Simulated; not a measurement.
# The substitutional impurity F_C in SiC (F-43m) at charge +2

Wanted: the geometry of F_C at charge +2 in SiC (F-43m), and the states that it brings. We take a cell of 54 host atoms with 1 C taken out and 1 F put in.

Program: an electronic-structure code. Level of theory: plane-wave PAW DFT, r2SCAN; relaxation and single points of a defect supercell at fixed charge in a uniform background. Results are calculated unless marked as measured.

### 1. The structure

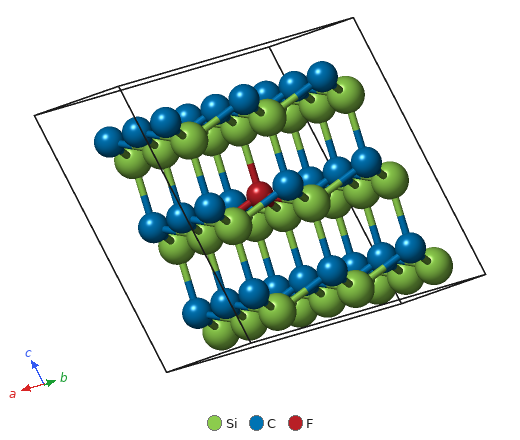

The starting structure, seen slightly off an axis (silicon green, carbon blue, fluorine red).

The cell holds 54 atoms: 27 Si, 26 C and 1 F. Cell: a = 9.242 Å, b = 9.242 Å, c = 9.242 Å, α = 60.0°, β = 60.0°, γ = 60.0°. It derives from SiC (space group F-43m). Nearest the centre at fractional (0.417, 0.417, 0.417): F28 at 0.00 Å, Si29 at 1.89 Å, Si33 at 1.89 Å, Si45 at 1.89 Å, Si27 at 1.89 Å, C46 at 3.08 Å, C34 at 3.08 Å, C16 at 3.08 Å. The cell carries charge +2.

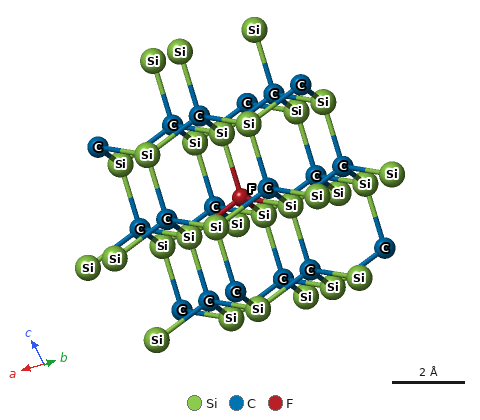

The atoms within 5 Å of the centre.

Structure file:

```xyz
54
Lattice="0.0000 6.5349 6.5349 6.5349 0.0000 6.5349 6.5349 6.5349 0.0000" Properties=species:S:1:pos:R:3 pbc="T T T"
Si    0.0000    0.0000    0.0000
C     1.0891    1.0891    1.0891
Si    2.1783    2.1783    0.0000
C     3.2674    3.2674    1.0891
Si    4.3566    4.3566    0.0000
C     5.4457    5.4457    1.0891
Si    2.1783    0.0000    2.1783
C     3.2674    1.0891    3.2674
Si    4.3566    2.1783    2.1783
C     5.4457    3.2674    3.2674
Si    6.5349    4.3566    2.1783
C     7.6240    5.4457    3.2674
Si    4.3566    0.0000    4.3566
C     5.4457    1.0891    5.4457
Si    6.5349    2.1783    4.3566
C     7.6240    3.2674    5.4457
Si    8.7132    4.3566    4.3566
C     9.8023    5.4457    5.4457
Si    0.0000    2.1783    2.1783
C     1.0891    3.2674    3.2674
Si    2.1783    4.3566    2.1783
C     3.2674    5.4457    3.2674
Si    4.3566    6.5349    2.1783
C     5.4457    7.6240    3.2674
Si    2.1783    2.1783    4.3566
C     3.2674    3.2674    5.4457
Si    4.3566    4.3566    4.3566
F     5.4457    5.4457    5.4457
Si    6.5349    6.5349    4.3566
C     7.6240    7.6240    5.4457
Si    4.3566    2.1783    6.5349
C     5.4457    3.2674    7.6240
Si    6.5349    4.3566    6.5349
C     7.6240    5.4457    7.6240
Si    8.7132    6.5349    6.5349
C     9.8023    7.6240    7.6240
Si    0.0000    4.3566    4.3566
C     1.0891    5.4457    5.4457
Si    2.1783    6.5349    4.3566
C     3.2674    7.6240    5.4457
Si    4.3566    8.7132    4.3566
C     5.4457    9.8023    5.4457
Si    2.1783    4.3566    6.5349
C     3.2674    5.4457    7.6240
Si    4.3566    6.5349    6.5349
C     5.4457    7.6240    7.6240
Si    6.5349    8.7132    6.5349
C     7.6240    9.8023    7.6240
Si    4.3566    4.3566    8.7132
C     5.4457    5.4457    9.8023
Si    6.5349    6.5349    8.7132
C     7.6240    7.6240    9.8023
Si    8.7132    8.7132    8.7132
C     9.8023    9.8023    9.8023
```

Screening for the image-charge correction: ε∞ = 7.06, ε0 = 10.43, computed on the host (DFPT, PBEsol, on the r2SCAN cell), and a cell off the functional's own equilibrium shifts the ionic part.

The cell's shortest repeat is 9.2 Å.

The run is spin-polarised, with the moment locked to 1 μB.

### 2. Geometry, r2SCAN

Each atom starts 0.05 Å or so off its site in a random direction: a symmetric start keeps its symmetry, and would miss off-centre moves and Jahn–Teller distortions. Forces are taken on a 2×2×2 shifted mesh. The cell holds 2 electrons fewer than the neutral one, with a uniform background that keeps it neutral on the whole. The electron count is odd, so at least one spin is unpaired; this run locks the moment at 1 μB.

Contents of qp2_M1.relax/input.yaml:

```yaml
crystal:
  lattice:
    - [0.0, 2.17829624, 2.17829624]
    - [2.17829624, 0.0, 2.17829624]
    - [2.17829624, 2.17829624, 0.0]
  atoms:
    - { symbol: Si, position: [0.0, 0.0, 0.0] }
    - { symbol: C, position: [0.25, 0.25, 0.25] }
  supercell: [3, 3, 3]
  defects: [{ substitution: { at: 27, symbol: F } }]
total_charge: 2
basis:
  ecutwfc: 500
  xc_grid: 2
hamiltonian:
  xc: r2scan
  pseudopotentials: { kind: paw, paw: { folder: soft_1 } }
kpoints:
  mp_grid: { grid: [2, 2, 2], shift: [0.5, 0.5, 0.5] }
magnetization:
  spin_polarized: true
  initial_magnetization: 1
  spin_locking: { lock_magnetization: hard }
scf:
  occupations: { method: fixed }
  max_iter: 60
output:
  forces: true
  charged_corrections: { epsilon: 7.06, static_epsilon: 10.43 }
relax:
  f_tol: 0.02
  max_steps: 80
  random_displacement: { amplitude: 0.05, seed: 5864 }
checkpoint:
  write: "../qp2_M1.relax.run"
  compress: false
  write_wavefunctions: true
  write_every: 100000
```

Launch:

```bash
$ dft run input.yaml --threads 4 --pin off --max-ram 7536MiB --backend cpu --events-out ev --progress --plain --runs-dir out
```

Numbers of over 12 decimals in the logs are rounded to 6 here.

What it wrote:

```text
[... repeated set-up lines and file paths are left out, and long positions are rounded to six places ...]
Warning: This run holds its total moment fixed (magnetization.spin_locking.lock_magnetization: hard) and mixes its density by anderson or broyden (scf.mixing.algorithm, typed or taken by auto). [...]
Engine: dft, x86_64-unknown-linux-gnu
Pseudopotentials: kind: paw
Pseudopotential: Si, paw, valence charge 4, recommended cutoff 500 eV (meta_gga), soft_1/Si.paw
Pseudopotential: C, paw, valence charge 4, recommended cutoff 500 eV (meta_gga), soft_1/C.paw
Pseudopotential: F, paw, valence charge 7, recommended cutoff 500 eV (meta_gga), soft_1/F.paw
Functional definition: r2SCAN
  parameter k0 = 0.174
  parameter k1 = 0.065
  parameter a1 = 4.9479
  exchange = r2scan_x(k0 = k0, k1 = k1, a1 = a1)
  correlation = r2scan_c
Crystal: 54 atoms, lattice volume = 558.142 Å³
Basis set: ecut = 500 eV, 14163 PW (Γ), exchange–correlation on 144×144×144 points (8 copies of the dense FFT grid, shifted against one another)
Bands: 163, of which v1, the nominal top of the filled ones, is band 109 counted from 1 (108 counted from 0)
Symmetry: 1 space group operations
k-points: 4 of 8 (time reversal used)
Non-local potential: Si, projectors of the file, l = 0: 2, l = 1: 2, l = 2: 1
Non-local potential: C, projectors of the file, l = 0: 2, l = 1: 2, l = 2: 1
Non-local potential: F, projectors of the file, l = 0: 2, l = 1: 2, l = 2: 1
PAW form: soft (Blöchl's): semilocal exchange-correlation on the pseudo side does not see the compensation charge
PAW frozen core: Si, regenerated for the run's functional (the file was generated under x = pbe(κ = 0.804, μ = 0.219515), c = pbe(β = 0.066725))
PAW frozen core: C, regenerated for the run's functional (the file was generated under x = pbe(κ = 0.804, μ = 0.219515), c = pbe(β = 0.066725))
PAW frozen core: F, regenerated for the run's functional (the file was generated under x = pbe(κ = 0.804, μ = 0.219515), c = pbe(β = 0.066725))
PAW one-centre angular grid: Si, 302 points (default); XC on 160 Gauss nodes
PAW one-centre angular grid: C, 302 points (default); XC on 219 of its mesh's 2255 points in the sphere
PAW one-centre angular grid: F, 302 points (default); XC on 160 Gauss nodes
Initial density: superposition of atomic densities (chi_scale 0.1, normalization cell, long waves kept (reshape's long-wave potential 0.86 eV rms))
Starting moments: Σ|m| = 1 μB on 54 of 54 sites
Initial wavefunctions: pseudopotential atomic-orbital guess
Functional: x = r2scan, c = r2scan; τ floored in thin density (d = 2e-4 eV/Å³)
SCF iter   1: F=—  HF=-24710.776092 eV  |F-HF|=—  |Δ(HF+E_count)|=         —  Δρ=9.37e-2 (↑9.29e-2 ↓9.37e-2)  dr2=3.00e2  dr2_τ=4.43e0  dr2_m=5.06e-3  M=1.000 μB ∫|m|=1.000 μB  β_m=1.20  ethr=3.10e-3  ⟨swp⟩=5.0  Hψ=4540  notcnv=0  defer=406
preconditioner: auto → Resta (q_TF=auto, 2.331 Å⁻¹)  ε∞=3.8  [insulator: Δε(μ)=0.135 eV  Ē_g=13.722 eV  n_scr=112 (ndim 8)  ℏωp=23.2 eV  f_vac=0.000  ε∞_Penn≈3.8]
spin=Collinear: Resta preconditioning applied to the charge; magnetization (m = ρ↑ − ρ↓) channel mixes plain (no charge-response kernel on spin).
SCF iter   2: F=—  HF=-24654.193883 eV  |F-HF|=—  |Δ(HF+E_count)|=    5.66e1  Δρ=4.54e-2 (↑4.51e-2 ↓4.54e-2)  dr2=7.80e1  dr2_τ=3.95e-1  dr2_m=2.62e-3  M=1.000 μB ∫|m|=1.025 μB  β_m=1.20  ethr=3.10e-3  ⟨swp⟩=4.8  Hψ=3878  notcnv=0  defer=415  κ⁻¹=1.0e0(r=1)
SCF iter   3: F=—  HF=-24637.862176 eV  |F-HF|=—  |Δ(HF+E_count)|=    1.63e1  Δρ=2.21e-2 (↑2.21e-2 ↓2.20e-2)  dr2=1.34e1  dr2_τ=8.52e-2  dr2_m=4.50e-3  M=1.000 μB ∫|m|=1.071 μB  β_m=1.20  ethr=3.10e-3  ⟨swp⟩=4.9  Hψ=2453  notcnv=0  defer=416  κ⁻¹=1.0e-1(r=2)
SCF iter   4: F=—  HF=-24636.631838 eV  |F-HF|=—  |Δ(HF+E_count)|=    1.23e0  Δρ=1.24e-2 (↑1.23e-2 ↓1.24e-2)  dr2=2.18e0  dr2_τ=1.58e-2  dr2_m=5.37e-4  M=1.000 μB ∫|m|=1.085 μB  β_m=1.20  ethr=3.10e-3  ⟨swp⟩=4.5  Hψ=2474  notcnv=0  defer=418  κ⁻¹=4.4e-3(r=3)
SCF iter   5: F=—  HF=-24636.684162 eV  |F-HF|=—  |Δ(HF+E_count)|=   5.23e-2  Δρ=4.89e-3 (↑4.89e-3 ↓4.85e-3)  dr2=4.05e-1  dr2_τ=1.95e-3  dr2_m=7.60e-4  M=1.000 μB ∫|m|=1.076 μB  β_m=1.20  ethr=1.01e-3  ⟨swp⟩=2.8  Hψ=2261  notcnv=0  defer=420  κ⁻¹=1.3e-3(r=4)
SCF iter   6: F=—  HF=-24636.722752 eV  |F-HF|=—  |Δ(HF+E_count)|=   3.86e-2  Δρ=1.47e-3 (↑1.47e-3 ↓1.43e-3)  dr2=2.87e-2  dr2_τ=5.05e-4  dr2_m=1.79e-4  M=1.000 μB ∫|m|=1.070 μB  β_m=1.20  ethr=1.87e-4  ⟨swp⟩=3.6  Hψ=1822  notcnv=0  defer=420  κ⁻¹=8.7e-5(r=5)
SCF iter   7: F=—  HF=-24636.725551 eV  |F-HF|=—  |Δ(HF+E_count)|=   2.80e-3  Δρ=6.73e-4 (↑6.73e-4 ↓6.55e-4)  dr2=7.28e-3  dr2_τ=5.62e-5  dr2_m=7.27e-5  M=1.000 μB ∫|m|=1.066 μB  β_m=1.20  ethr=1.32e-5  ⟨swp⟩=3.9  Hψ=1822  notcnv=0  defer=420  κ⁻¹=2.1e-5(r=6)
SCF iter   8: F=—  HF=-24636.727066 eV  |F-HF|=—  |Δ(HF+E_count)|=   1.51e-3  Δρ=3.70e-4 (↑3.13e-4 ↓3.70e-4)  dr2=1.83e-3  dr2_τ=1.94e-5  dr2_m=2.47e-5  M=1.000 μB ∫|m|=1.066 μB  β_m=1.20  ethr=3.35e-6  ⟨swp⟩=2.5  Hψ=2174  notcnv=0  defer=420  κ⁻¹=8.7e-6(r=7)
SCF iter   9: F=—  HF=-24636.727413 eV  |F-HF|=—  |Δ(HF+E_count)|=   3.48e-4  Δρ=9.10e-5 (↑8.77e-5 ↓9.10e-5)  dr2=1.38e-4  dr2_τ=9.49e-7  dr2_m=2.23e-6  M=1.000 μB ∫|m|=1.066 μB  β_m=1.20  ethr=8.42e-7  ⟨swp⟩=2.5  Hψ=1808  notcnv=0  defer=420  κ⁻¹=1.1e-6(r=8)
SCF iter  10: F=—  HF=-24636.727449 eV  |F-HF|=—  |Δ(HF+E_count)|=   3.56e-5  Δρ=5.26e-5 (↑5.26e-5 ↓5.17e-5)  dr2=4.47e-5  dr2_τ=3.38e-7  dr2_m=7.83e-8  M=1.000 μB ∫|m|=1.066 μB  β_m=1.20  ethr=6.37e-8  ⟨swp⟩=2.5  Hψ=1708  notcnv=0  defer=420  κ⁻¹=5.8e-7(r=8)
SCF iter  11: F=—  HF=-24636.727463 eV  |F-HF|=—  |Δ(HF+E_count)|=   1.39e-5  Δρ=2.03e-5 (↑2.03e-5 ↓2.01e-5)  dr2=5.97e-6  dr2_τ=4.09e-8  dr2_m=6.94e-8  M=1.000 μB ∫|m|=1.066 μB  β_m=1.20  ethr=4.61e-9  ⟨swp⟩=3.5  Hψ=3959  notcnv=0  κ⁻¹=2.7e-7(r=8)
SCF iter  12: F=-24636.727466 eV  HF=-24636.727465 eV  |F-HF|=3.50e-7  |Δ(HF+E_count)|=   2.31e-6  Δρ=9.68e-6 (↑9.55e-6 ↓9.68e-6)  dr2=1.54e-6  dr2_τ=9.49e-9  dr2_m=8.00e-9  M=1.000 μB ∫|m|=1.066 μB  ethr=2.75e-9  ⟨swp⟩=3.5  Hψ=3059  notcnv=0
SCF 1 converged in 12 iterations: F = -24636.727466 eV  dr2 = 1.54e-6
  greatest PAW one-centre occupation: 0.963 electrons in one spin orbital (limit 2), on the F atom at site 27 (counted from 0), in its partial waves of l = 0
relax step   1: F+E_penalty+E_count = -24636.72746566 eV  Δ(F+E_penalty+E_count) = +0.000e0 eV  max|allowed force component| = 4.489e0 eV/Å  Δτ_max = 0.0000 Å  (12 SCF iters, dr2 threshold 1.00e-5 eV, accepted)
[... the SCF cycles and remarks between the steps are left out from here to the last step ...]
[...]
relax step  10: F+E_penalty+E_count = -24641.66966070 eV  Δ(F+E_penalty+E_count) = -2.523e-2 eV  max|allowed force component| = 4.785e-2 eV/Å  Δτ_max = 0.0993 Å  (8 SCF iters, dr2 threshold 2.57e-5 eV, accepted)
relax step  11: F+E_penalty+E_count = -24641.67014390 eV  Δ(F+E_penalty+E_count) = -4.832e-4 eV  max|allowed force component| = 4.246e-2 eV/Å  Δτ_max = 0.0071 Å  (8 SCF iters, accepted)
relax step  12: F+E_penalty+E_count = -24641.66889074 eV  Δ(F+E_penalty+E_count) = +1.253e-3 eV  max|allowed force component| = 1.067e-1 eV/Å  Δτ_max = 0.0467 Å  (10 SCF iters, rejected (line search))
relax step  13: F+E_penalty+E_count = -24641.67217729 eV  Δ(F+E_penalty+E_count) = -2.033e-3 eV  max|allowed force component| = 3.859e-2 eV/Å  Δτ_max = 0.0234 Å  (10 SCF iters, accepted)
relax step  14: F+E_penalty+E_count = -24641.67725148 eV  Δ(F+E_penalty+E_count) = -5.074e-3 eV  max|allowed force component| = 2.944e-2 eV/Å  Δτ_max = 0.1000 Å  (10 SCF iters, dr2 threshold 1.17e-6 eV, accepted)
relax step  15: F+E_penalty+E_count = -24641.67804525 eV  Δ(F+E_penalty+E_count) = -7.938e-4 eV  max|allowed force component| = 1.189e-2 eV/Å  Δτ_max = 0.0290 Å  (9 SCF iters, dr2 threshold 5.04e-7 eV, accepted)
iter 1 solved again at ethr=1.09e-11 eV; its pass at ethr=3.10e-3 eV (dr2=2.36e-8 eV) is discarded
SCF iter   1: F=—  HF=-24641.678045 eV  |F-HF|=—  |Δ(HF+E_count)|=         —  Δρ=1.88e-6 (↑1.85e-6 ↓1.88e-6)  dr2=2.36e-8  dr2_τ=9.01e-10  dr2_m=3.99e-10  M=1.000 μB ∫|m|=1.135 μB  β_m=1.20  ethr=1.09e-11  ⟨swp⟩=1.0  Hψ=3072  notcnv=0  defer=395
SCF iter   2: F=-24641.678045 eV  HF=-24641.678045 eV  |F-HF|=5.66e-9  |Δ(HF+E_count)|=   6.19e-9  Δρ=1.35e-6 (↑1.33e-6 ↓1.35e-6)  dr2=1.23e-8  dr2_τ=4.93e-10  dr2_m=2.92e-11  M=1.000 μB ∫|m|=1.135 μB  ethr=1.09e-11  ⟨swp⟩=1.9  Hψ=2996  notcnv=0
SCF 16 converged in 2 iterations: F = -24641.678045 eV  dr2 = 1.23e-8
relax step  16: F+E_penalty+E_count = -24641.67804525 eV  Δ(F+E_penalty+E_count) = -2.903e-9 eV  max|allowed force component| = 1.189e-2 eV/Å  Δτ_max = 0.0000 Å  (2 SCF iters, accepted)
NSCF: frozen V_eff on 4 k-points
the band table was solved once a step of the walk had ended and its energy, with any forces and stress, was formed, with the checks that follow a solve (7530 applications of the Hamiltonian). They found nothing against the state; [...]
iter 1 solved again at ethr=5.69e-12 eV; its pass at ethr=3.10e-3 eV (dr2=1.23e-8 eV) is discarded
SCF iter   1: F=—  HF=-24641.678045 eV  |F-HF|=—  |Δ(HF+E_count)|=         —  Δρ=1.35e-6 (↑1.33e-6 ↓1.35e-6)  dr2=1.23e-8  dr2_τ=4.93e-10  dr2_m=2.88e-11  M=1.000 μB ∫|m|=1.135 μB  β_m=1.20  ethr=5.69e-12  ⟨swp⟩=1.0  Hψ=3640  notcnv=0
SCF iter   2: F=-24641.678045 eV  HF=-24641.678045 eV  |F-HF|=3.50e-9  |Δ(HF+E_count)|=   3.05e-9  Δρ=9.77e-7 (↑9.77e-7 ↓9.77e-7)  dr2=6.83e-9  dr2_τ=2.61e-10  dr2_m=2.62e-12  M=1.000 μB ∫|m|=1.135 μB  ethr=5.69e-12  ⟨swp⟩=2.0  Hψ=2202  notcnv=0
SCF 17 converged in 2 iterations: F = -24641.678045 eV  dr2 = 6.83e-9
NSCF: frozen V_eff on 4 k-points
the band table was solved once a step of the walk had ended and its energy, with any forces and stress, was formed, with the checks that follow a solve (4851 applications of the Hamiltonian). They found nothing against the state; [...]
SCF converged after 2 iterations
Stability not checked: this state was not tested for a lower state beside it, because the mixer in use, unlike msr1, does not test its closes by its own steps (another_mixer; see scf.mixing.algorithm and scf.lower_state_search)
Magnetization: 1.0000 μB (109.0000 up, 108.0000 down)
Absolute magnetization: 1.1379 μB (∫|ρ↑−ρ↓|, with the PAW one-centre terms)
Spin contamination: 0.0044 ħ² per cell (⟨S²⟩ above its minimum at these occupations)
Per-site moments (μB) at R_I (Å): [(0.000975257, 0.776663), (0.00246459, 0.775593), (0.00500433, 0.775593), [... 51 left out ...]
Free energy (F): -24641.678045 eV
Harris-Foulkes:  -24641.678045 eV  (|F-HF|=3.50e-9)
Internal energy: -24641.678045 eV  (E = F + TS)
E sigma→0 (E₀):  -24641.678045 eV
Fermi energy:    10.858776 (↑ 10.858776, ↓ 9.162628) eV
--- Per-component energies (eV) ---
  E_band       = 628.499159
  E_kinetic    = 3693.827442
  E_local      = -3139.649790  (includes V_loc(G=0)·N_el)
  E_nonlocal   = 1246.159392
  E_hartree    = 1098.362006
  E_xc         = -2747.805354
  E_vxc        = -3199.951819  (∫ρ·V_xc dr)
  E_paw        = -16842.045473  (= ΣΔE_a)
  E_vpaw       = -320.078188  (= ΣTr[D̂ρ^β])
  E_aug_tail   = 0.000680  (compensation charges beyond the density's cutoff)
  E_vtau       = 151.467370  (kinetic-family band-sum trace: ∫τ·v_τ [+ j·A + Jᵃ·Aᵃ] dr)
  E_ewald      = -7947.787743
  E_core_change = -2.739206  (= ΣΔE_core)
  E_smearing   = -0.000000  (= −TS)
  E_closure    = -0.000000  (closes the sum)
  E_deformation_potential = 36.041130  (in the stress; not in F)
  Σ components = -24641.678045   (vs F -24641.678045, Δ=0.00e0)
--- Forces (eV/Å), atoms counted from 1 ---
  atom   1  Si    -0.00036035    -0.00078976    -0.00041088
  atom   2  C     -0.00000417     0.00033318     0.00016316
  [... 9 atoms left out ...]
  atom  12  C     -0.00345402     0.00204480     0.00651690
  [... 3 atoms left out ...]
  atom  16  C      0.00176017    -0.00283617     0.00158247
  [... 10 atoms left out ...]
  atom  27  Si     0.00289529     0.00355432    -0.01195876
  atom  28  F      0.00303732     0.00377793     0.00122185
  atom  29  Si    -0.00241168     0.00205692    -0.00891469
  atom  30  C      0.00315994     0.00296959     0.00362694
  [... 2 atoms left out ...]
  atom  33  Si    -0.00404418     0.00117150    -0.00490837
  atom  34  C      0.00459570     0.00505219     0.00552259
  [... 10 atoms left out ...]
  atom  45  Si     0.00270343    -0.00393446    -0.00836464
  atom  46  C      0.00638603     0.00466399     0.00577864
  [... 8 atoms left out ...]
  max |Σ_I F_I| component: 3.51e-3 eV/Å
--- Charged-cell corrections in eV (Makov–Payne, q = +2.000 e, ε = 10.430) ---
  F (periodic)     = -24641.678045  (uncorrected; the corrections below are reported, never added to it)
  E_corr1          = +0.968625  (monopole, q²α_M/2εL)
  F Makov-Payne    = -24640.709420  (F + E_corr1; no measured alignment; for a localised charge, not one spread in a band: unchecked)
  no potential alignment in this run, which stands beside a crystal: run the host's input off dft write-host-input, and read the two finished runs by dft place-levels (neither reads a slab, a wire or a sheet, whose cell leaves a vacuum)
--- Band table (eV; the first three rows and the last of 8) ---
  k-point 0 ↑: bands = ["-18.3987", "-6.6647", "-5.6220", "-5.0640", [... 155 left out ...] "17.8851", "18.0793", "18.1775", "18.1966"]
  k-point 1 ↑: bands = ["-18.3987", "-6.3317", "-5.9460", "-5.5865", [... 155 left out ...] "17.8905", "17.9765", "18.0883", "18.1510"]
  [... further k-points left out ...]
--- Relaxed structure (16 steps of the walk, 15 accepted, 0 SCFs on fresh bases) ---
  F+E_penalty+E_count = -24641.67804525 eV   max|allowed force component| = 1.189e-2 eV/Å
  atoms:
    - { symbol: Si, position: [-0.000370, 0.000165, 2.003554106601554e-5] }
    - { symbol: C, position: [0.083108, 0.083645, 0.083514] }
    [... 9 atoms left out ...]
    - { symbol: C, position: [0.082738, 0.417652, 0.749717] }
    [... 3 atoms left out ...]
    - { symbol: C, position: [0.081503, 0.749588, 0.418369] }
    [... 10 atoms left out ...]
    - { symbol: Si, position: [0.319608, 0.320155, 0.320252] }
    - { symbol: F, position: [0.403907, 0.404709, 0.453088] }
    - { symbol: Si, position: [0.324350, 0.324945, 0.693320] }
    - { symbol: C, position: [0.417107, 0.417653, 0.749614] }
    [... 2 atoms left out ...]
    - { symbol: Si, position: [0.319433, 0.708317, 0.319956] }
    - { symbol: C, position: [0.417772, 0.749547, 0.418361] }
    [... 10 atoms left out ...]
    - { symbol: Si, position: [0.707874, 0.319965, 0.319890] }
    - { symbol: C, position: [0.749018, 0.418313, 0.418352] }
    [... 8 atoms left out ...]
```

Elapsed: 17 min, on 4 threads of Intel Xeon Platinum 8259CL at 2.50GHz (Skylake/Cascade Lake), shared host; peak memory 3.3 GiB.

(Part 1 of 2 ends here.)

[Logs are printed without paths, hosts, clocks, repeated set-up lines and the standing remarks that a program may print on its own settings, such as how far it seeks lower states.]

[Hosts, paths, dates, database ids (printed as entryN), source tags and the programs' standing remarks are cut or masked in the printed files.]

[A defect's name tells the site on which it was built; relaxed atoms can leave that site.]

[For some hosts the program warned that the k-mesh of the response run may be too coarse for force constants and the static dielectric constant; such warnings are not shown here.]
